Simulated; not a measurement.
Sr₂FeRuO₆ (charge −1): single-point calculation (part 1 of 2)

- system: Sr₂FeRuO₆ (Fm-3m, 10 atoms in the cell, total charge −1)
- method: DFT PBE, scalar-relativistic, plane waves, PAW, spin-polarised

The structure derives from a Materials Project entry. Figures and captions count atoms from 1; the log counts them from 0 in places.

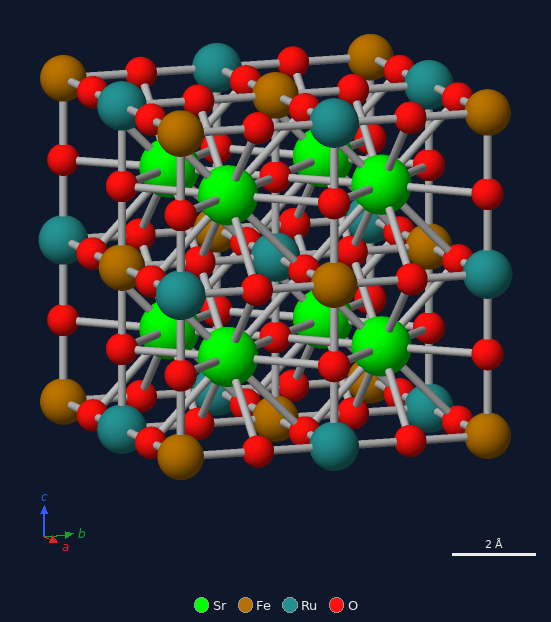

*The input geometry (ball-and-stick view of the cell 4 times as large as that of the calculation, set on its symmetry axes, seen slightly off an axis).*

Summary:

```json
{"quantity": "outcome", "value": "converged"}
{"quantity": "space group (tolerance 0.01 Å)", "value": "Fm-3m (225)"}
{"quantity": "electrons treated", "value": "89"}
{"quantity": "free energy", "value": "−20845.0907 eV"}
{"quantity": "Fermi energy", "value": "11.555 eV"}
{"quantity": "gap on the k-point mesh", "value": "none (metallic)"}
{"quantity": "net moment of the cell", "value": "7.00 μB"}
{"quantity": "integrated absolute moment", "value": "7.03 μB"}
{"quantity": "pressure", "value": "−5.05 GPa"}
{"quantity": "largest force (length of the vector)", "value": "0.248 eV/Å"}
{"quantity": "hardware", "value": "2 threads of Arm Neoverse N1, 98 GiB of memory available, shared host"}
{"quantity": "wall time", "value": "83 s (CPU time 2.7 min)"}
{"quantity": "peak memory", "value": "0.56 GiB"}
```

The input:
```yaml
crystal:
  lattice:
    - [0.0, 3.971304, 3.971304]
    - [3.971304, 0.0, 3.971304]
    - [3.971304, 3.971304, 0.0]
  atoms:
    - { symbol: Sr, position: [0.25, 0.25, 0.25], spin: -0.01 }
    - { symbol: Sr, position: [0.75, 0.75, 0.75], spin: -0.01 }
    - { symbol: Fe, position: [0.0, 0.0, 0.0], spin: 3.62 }
    - { symbol: Ru, position: [0.5, 0.5, 0.5], spin: -1.27 }
    - { symbol: O, position: [0.747919, 0.747919, 0.252081], spin: -0.02 }
    - { symbol: O, position: [0.252081, 0.252081, 0.747919], spin: -0.02 }
    - { symbol: O, position: [0.252081, 0.747919, 0.252081], spin: -0.02 }
    - { symbol: O, position: [0.747919, 0.252081, 0.747919], spin: -0.02 }
    - { symbol: O, position: [0.747919, 0.252081, 0.252081], spin: -0.02 }
    - { symbol: O, position: [0.252081, 0.747919, 0.747919], spin: -0.02 }
magnetization:
  spin_polarized: true
total_charge: -1.0
basis:
  ecutwfc: 420
  fft_grid_basis: typed
kpoints:
  mp_grid: { grid: [6, 6, 6] }
hamiltonian:
  xc: pbe
  pseudopotentials: { kind: paw }
scf:
  occupations: { method: gaussian, width: 0.05 }
output:
  forces: true
  stress: true
  eigenvalues: true
  bader: true
  write_density: true
  volumetric_format: npy
  populations: true
```

Run as:
```bash
dft run input.yaml --threads 2 --pin off --max-ram 4096MiB --backend cpu --events-out ev --progress --plain --runs-dir out
```

What the program printed:
```
Engine: dft, aarch64-unknown-linux-gnu
Pseudopotentials: kind: paw
Pseudopotential: Sr, paw, valence charge 10, recommended cutoff 420 eV (normal), Sr.paw
Pseudopotential: Fe, paw, valence charge 16, recommended cutoff 420 eV (normal), Fe.paw
Pseudopotential: Ru, paw, valence charge 16, recommended cutoff 420 eV (normal), Ru.paw
Pseudopotential: O, paw, valence charge 6, recommended cutoff 420 eV (normal), O.paw
Functional definition: PBE
  parameter kappa = 0.804
  parameter beta = 0.06672455060314922
  exchange = pbe_x(kappa = kappa, mu = beta*pi^2/3)
  correlation = pbe_c(beta = beta)
Crystal: 10 atoms, lattice volume = 125.265 Å³
Basis set: ecut = 420 eV, 2445 PW (Γ), exchange–correlation on 80×80×80 points (8 copies of the dense FFT grid, shifted against one another)
Bands: 58, of which v1, the nominal top of the filled ones, is band 45 counted from 1 (44 counted from 0)
Symmetry: 48 space group operations
Space group: Fm-3m (ITA 225), of the structure as read, at distance tolerance 5.0e-5 Å
Magnetic group: BNS 225.116 (UNI 1618), of the structure as read, at distance tolerance 5.0e-5 Å
k-points: 16 of 216
Non-local potential: Sr, projectors of the file, l = 0: 3, l = 1: 2, l = 2: 2
Non-local potential: Fe, projectors of the file, l = 0: 3, l = 1: 2, l = 2: 3, l = 3: 1
Non-local potential: Ru, projectors of the file, l = 0: 3, l = 1: 2, l = 2: 2, l = 3: 1
Non-local potential: O, projectors of the file, l = 0: 2, l = 1: 2, l = 2: 1
PAW form: soft (Blöchl's): semilocal exchange-correlation on the pseudo side does not see the compensation charge
PAW one-centre angular grid: Sr, 110 points (default); XC on 64 Gauss nodes
PAW one-centre angular grid: Fe, 590 points (default); XC on 64 Gauss nodes
PAW one-centre angular grid: Ru, 590 points (default); XC on 64 Gauss nodes
PAW one-centre angular grid: O, 110 points (default); XC on 64 Gauss nodes
Initial density: superposition of atomic densities (chi_scale 0.1, normalization cell, long waves kept (reshape's long-wave potential 0.01 eV rms))
Starting moments: Σ|m| = 5.03 μB on 10 of 10 sites
Initial wavefunctions: pseudopotential atomic-orbital guess
Functional: x = pbe(κ = 0.804, μ = 0.2195149727645171), c = pbe(β = 0.06672455060314922)
SCF iter   1: F=—  HF=-20839.978155 eV  |F-HF|=—  |Δ(HF+E_count)|=         —  Δρ=7.93e-2 (↑4.45e-2 ↓7.93e-2)  dr2=2.75e1  dr2_m=8.51e-1  M=4.055 μB ∫|m|=4.058 μB  β_m=0.30  ethr=3.10e-3  ⟨swp⟩=8.5  Hψ=8852  notcnv=0  defer=2
Mixer restart at iter 1: flushing history
preconditioner: auto → Kerker (q_TF=auto, 2.577 Å⁻¹)  [metal: Δε(μ)=0.018 eV  Ē_g=12.118 eV  σ=0.050 eV  W_gap=0.20  n_scr=26 (ndim 8)  ℏωp=27.6 eV  f_vac=0.000  D(μ)=6.43/eV (n_scr^D=58)]
spin=Collinear: Kerker preconditioning applied to the charge; magnetization (m = ρ↑ − ρ↓) channel mixes plain (no charge-response kernel on spin).
SCF iter   2: F=—  HF=-20839.537975 eV  |F-HF|=—  |Δ(HF+E_count)|=   4.40e-1  Δρ=5.36e-2 (↑2.51e-2 ↓5.36e-2)  dr2=8.95e0  dr2_m=9.94e-1  M=4.929 μB ∫|m|=4.929 μB  β_m=0.49  ethr=3.10e-3  ⟨swp⟩=3.0  Hψ=3783  notcnv=0  defer=211
SCF iter   3: F=—  HF=-20843.955473 eV  |F-HF|=—  |Δ(HF+E_count)|=    4.42e0  Δρ=3.70e-2 (↑3.36e-2 ↓3.70e-2)  dr2=1.19e0  dr2_m=1.27e0  M=6.799 μB ∫|m|=6.802 μB  β_m=0.54  ethr=3.10e-3  ⟨swp⟩=3.2  Hψ=3509  notcnv=0  defer=215
SCF iter   4: F=—  HF=-20845.069750 eV  |F-HF|=—  |Δ(HF+E_count)|=    1.11e0  Δρ=1.27e-2 (↑6.62e-3 ↓1.27e-2)  dr2=3.05e-1  dr2_m=4.78e-2  M=7.000 μB ∫|m|=7.017 μB  β_m=0.67  ethr=1.34e-3  ⟨swp⟩=2.6  Hψ=3235  notcnv=0  defer=213
SCF iter   5: F=—  HF=-20845.011974 eV  |F-HF|=—  |Δ(HF+E_count)|=   5.78e-2  Δρ=1.19e-2 (↑1.01e-2 ↓1.19e-2)  dr2=5.24e-2  dr2_m=1.24e-1  M=7.000 μB ∫|m|=7.035 μB  β_m=0.78  ethr=3.43e-4  ⟨swp⟩=3.1  Hψ=3867  notcnv=0  defer=214
SCF iter   6: F=—  HF=-20845.086747 eV  |F-HF|=—  |Δ(HF+E_count)|=   7.48e-2  Δρ=4.32e-3 (↑2.48e-3 ↓4.32e-3)  dr2=3.58e-2  dr2_m=8.15e-3  M=7.000 μB ∫|m|=7.026 μB  β_m=0.82  ethr=5.89e-5  ⟨swp⟩=2.1  Hψ=3476  notcnv=0  defer=214
SCF iter   7: F=—  HF=-20845.090166 eV  |F-HF|=—  |Δ(HF+E_count)|=   3.42e-3  Δρ=9.98e-4 (↑5.60e-4 ↓9.98e-4)  dr2=1.76e-3  dr2_m=3.55e-4  M=7.000 μB ∫|m|=7.025 μB  β_m=0.91  ethr=4.02e-5  ⟨swp⟩=2.4  Hψ=3046  notcnv=0  defer=214
SCF iter   8: F=—  HF=-20845.090876 eV  |F-HF|=—  |Δ(HF+E_count)|=   7.10e-4  Δρ=3.64e-4 (↑3.15e-4 ↓3.64e-4)  dr2=3.46e-4  dr2_m=7.18e-5  M=7.000 μB ∫|m|=7.026 μB  β_m=0.88  ethr=1.97e-6  ⟨swp⟩=2.1  Hψ=3105  notcnv=0  defer=214
SCF iter   9: F=—  HF=-20845.090883 eV  |F-HF|=—  |Δ(HF+E_count)|=   7.44e-6  Δρ=2.25e-4 (↑2.25e-4 ↓1.58e-4)  dr2=4.77e-5  dr2_m=3.54e-5  M=7.000 μB ∫|m|=7.026 μB  β_m=0.94  ethr=3.89e-7  ⟨swp⟩=2.0  Hψ=2547  notcnv=0  defer=214
SCF iter  10: F=—  HF=-20845.090726 eV  |F-HF|=—  |Δ(HF+E_count)|=   1.57e-4  Δρ=8.13e-5 (↑4.69e-5 ↓8.13e-5)  dr2=1.04e-5  dr2_m=2.77e-6  M=7.000 μB ∫|m|=7.026 μB  β_m=0.97  ethr=5.36e-8  ⟨swp⟩=2.0  Hψ=2939  notcnv=0  defer=214
SCF iter  11: F=—  HF=-20845.090725 eV  |F-HF|=—  |Δ(HF+E_count)|=   6.02e-7  Δρ=1.78e-5 (↑1.78e-5 ↓1.26e-5)  dr2=5.23e-7  dr2_m=1.36e-7  M=7.000 μB ∫|m|=7.026 μB  β_m=0.98  ethr=1.17e-8  ⟨swp⟩=2.4  Hψ=2903  notcnv=0  defer=214
SCF iter  12: F=—  HF=-20845.090725 eV  |F-HF|=—  |Δ(HF+E_count)|=   1.15e-7  Δρ=9.23e-6 (↑2.40e-6 ↓9.23e-6)  dr2=1.70e-7  dr2_m=1.81e-8  M=7.000 μB ∫|m|=7.026 μB  β_m=0.99  ethr=5.88e-10  ⟨swp⟩=2.0  Hψ=3282  notcnv=0  defer=214
SCF iter  13: F=—  HF=-20845.090725 eV  |F-HF|=—  |Δ(HF+E_count)|=   3.16e-8  Δρ=2.38e-6 (↑8.32e-7 ↓2.38e-6)  dr2=1.22e-8  dr2_m=9.90e-10  M=7.000 μB ∫|m|=7.026 μB  β_m=1.00  ethr=1.91e-10  ⟨swp⟩=2.0  Hψ=2468  notcnv=0  defer=214
SCF iter  14: F=-20845.090725 eV  HF=-20845.090725 eV  |F-HF|=2.68e-9  |Δ(HF+E_count)|=  5.06e-10  Δρ=1.20e-6 (↑2.90e-7 ↓1.20e-6)  dr2=3.33e-9  dr2_m=4.59e-10  M=7.000 μB ∫|m|=7.026 μB  ethr=1.37e-11  ⟨swp⟩=10.4  Hψ=8096  notcnv=0
SCF 1 converged in 14 iterations: F = -20845.090725 eV  dr2 = 3.33e-9
  greatest PAW one-centre occupation: 1.004 electrons in one spin orbital (limit 2), on the Fe atom at site 2 (counted from 0), in its partial waves of l = 1
```

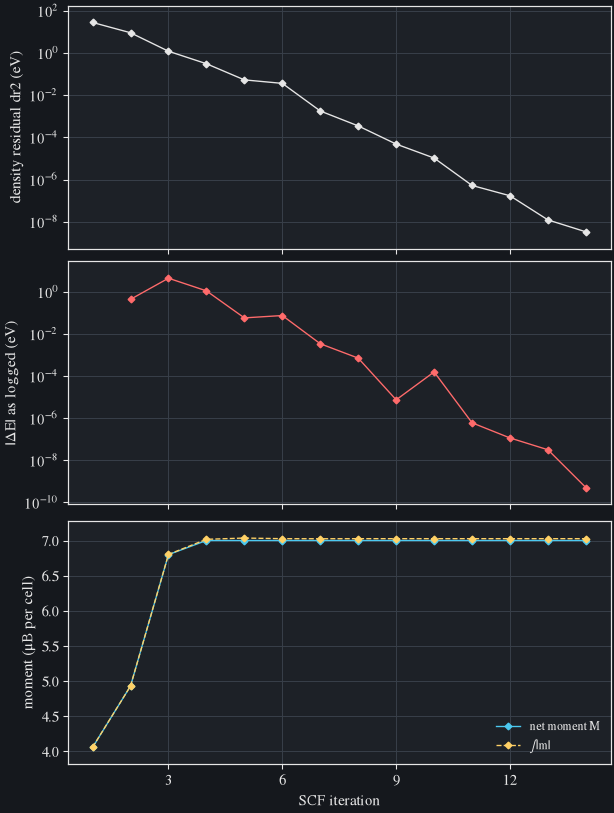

*Convergence of the self-consistent field: density residual dr2, size of the energy change and magnetic moment against the SCF iteration.*

The residual falls at every step. The net moment goes from 4.1 to 7.0 μB per cell.

```
SCF converged after 14 iterations
Magnetization: 7.0000 μB (48.0000 up, 41.0000 down)
Absolute magnetization: 7.0262 μB (∫|ρ↑−ρ↓|, with the PAW one-centre terms)
Spin contamination: 0.0157 ħ² per cell (⟨S²⟩ above its minimum at these occupations)
Per-site moments (μB) at R_I (Å): [(0.005838241616983085, 1.158376160431356), (0.005838241616983019, 1.158376160431356), (3.5361856940338594, 0.8258994839898), (1.3428840533122177, 0.8122634160102001), (0.20172608737120165, 0.8122634160102001), (0.2017260873712016, 0.8122634160102001), (0.20172608737120154, 0.8122634160102001), (0.2017260873712015, 0.8122634160102001), (0.20172608737120168, 0.8122634160102001), (0.20172608737120173, 0.8122634160102001)]
Free energy (F): -20845.090725 eV
Harris-Foulkes:  -20845.090725 eV  (|F-HF|=2.68e-9)
Internal energy: -20845.087645 eV  (E = F + TS)
E sigma→0 (E₀):  -20845.089185 eV
Entropy (-TS):   -0.003081 eV (-0.308 meV/atom)
Fermi energy:    11.554682 eV
--- Per-component energies (eV) ---
  E_band       = -619.046216
  E_kinetic    = 2407.029500
  E_local      = -8067.721046  (includes V_loc(G=0)·N_el)
  E_nonlocal   = 1267.667228
  E_hartree    = 2940.648936
  E_xc         = -1105.208801
  E_vxc        = -1289.715001  (∫ρ·V_xc dr)
  E_paw        = -11167.422439  (= ΣΔE_a)
  E_vpaw       = -817.620706  (= ΣTr[D̂ρ^β])
  E_aug_tail   = 0.015251  (compensation charges beyond the density's cutoff)
  E_ewald      = -7120.096273
  E_smearing   = -0.003081  (= −TS)
  E_closure    = -0.000000  (closes the sum)
  E_deformation_potential = -19.292545  (in the stress; not in F)
  Σ components = -20845.090725   (vs F -20845.090725, Δ=0.00e0)
```
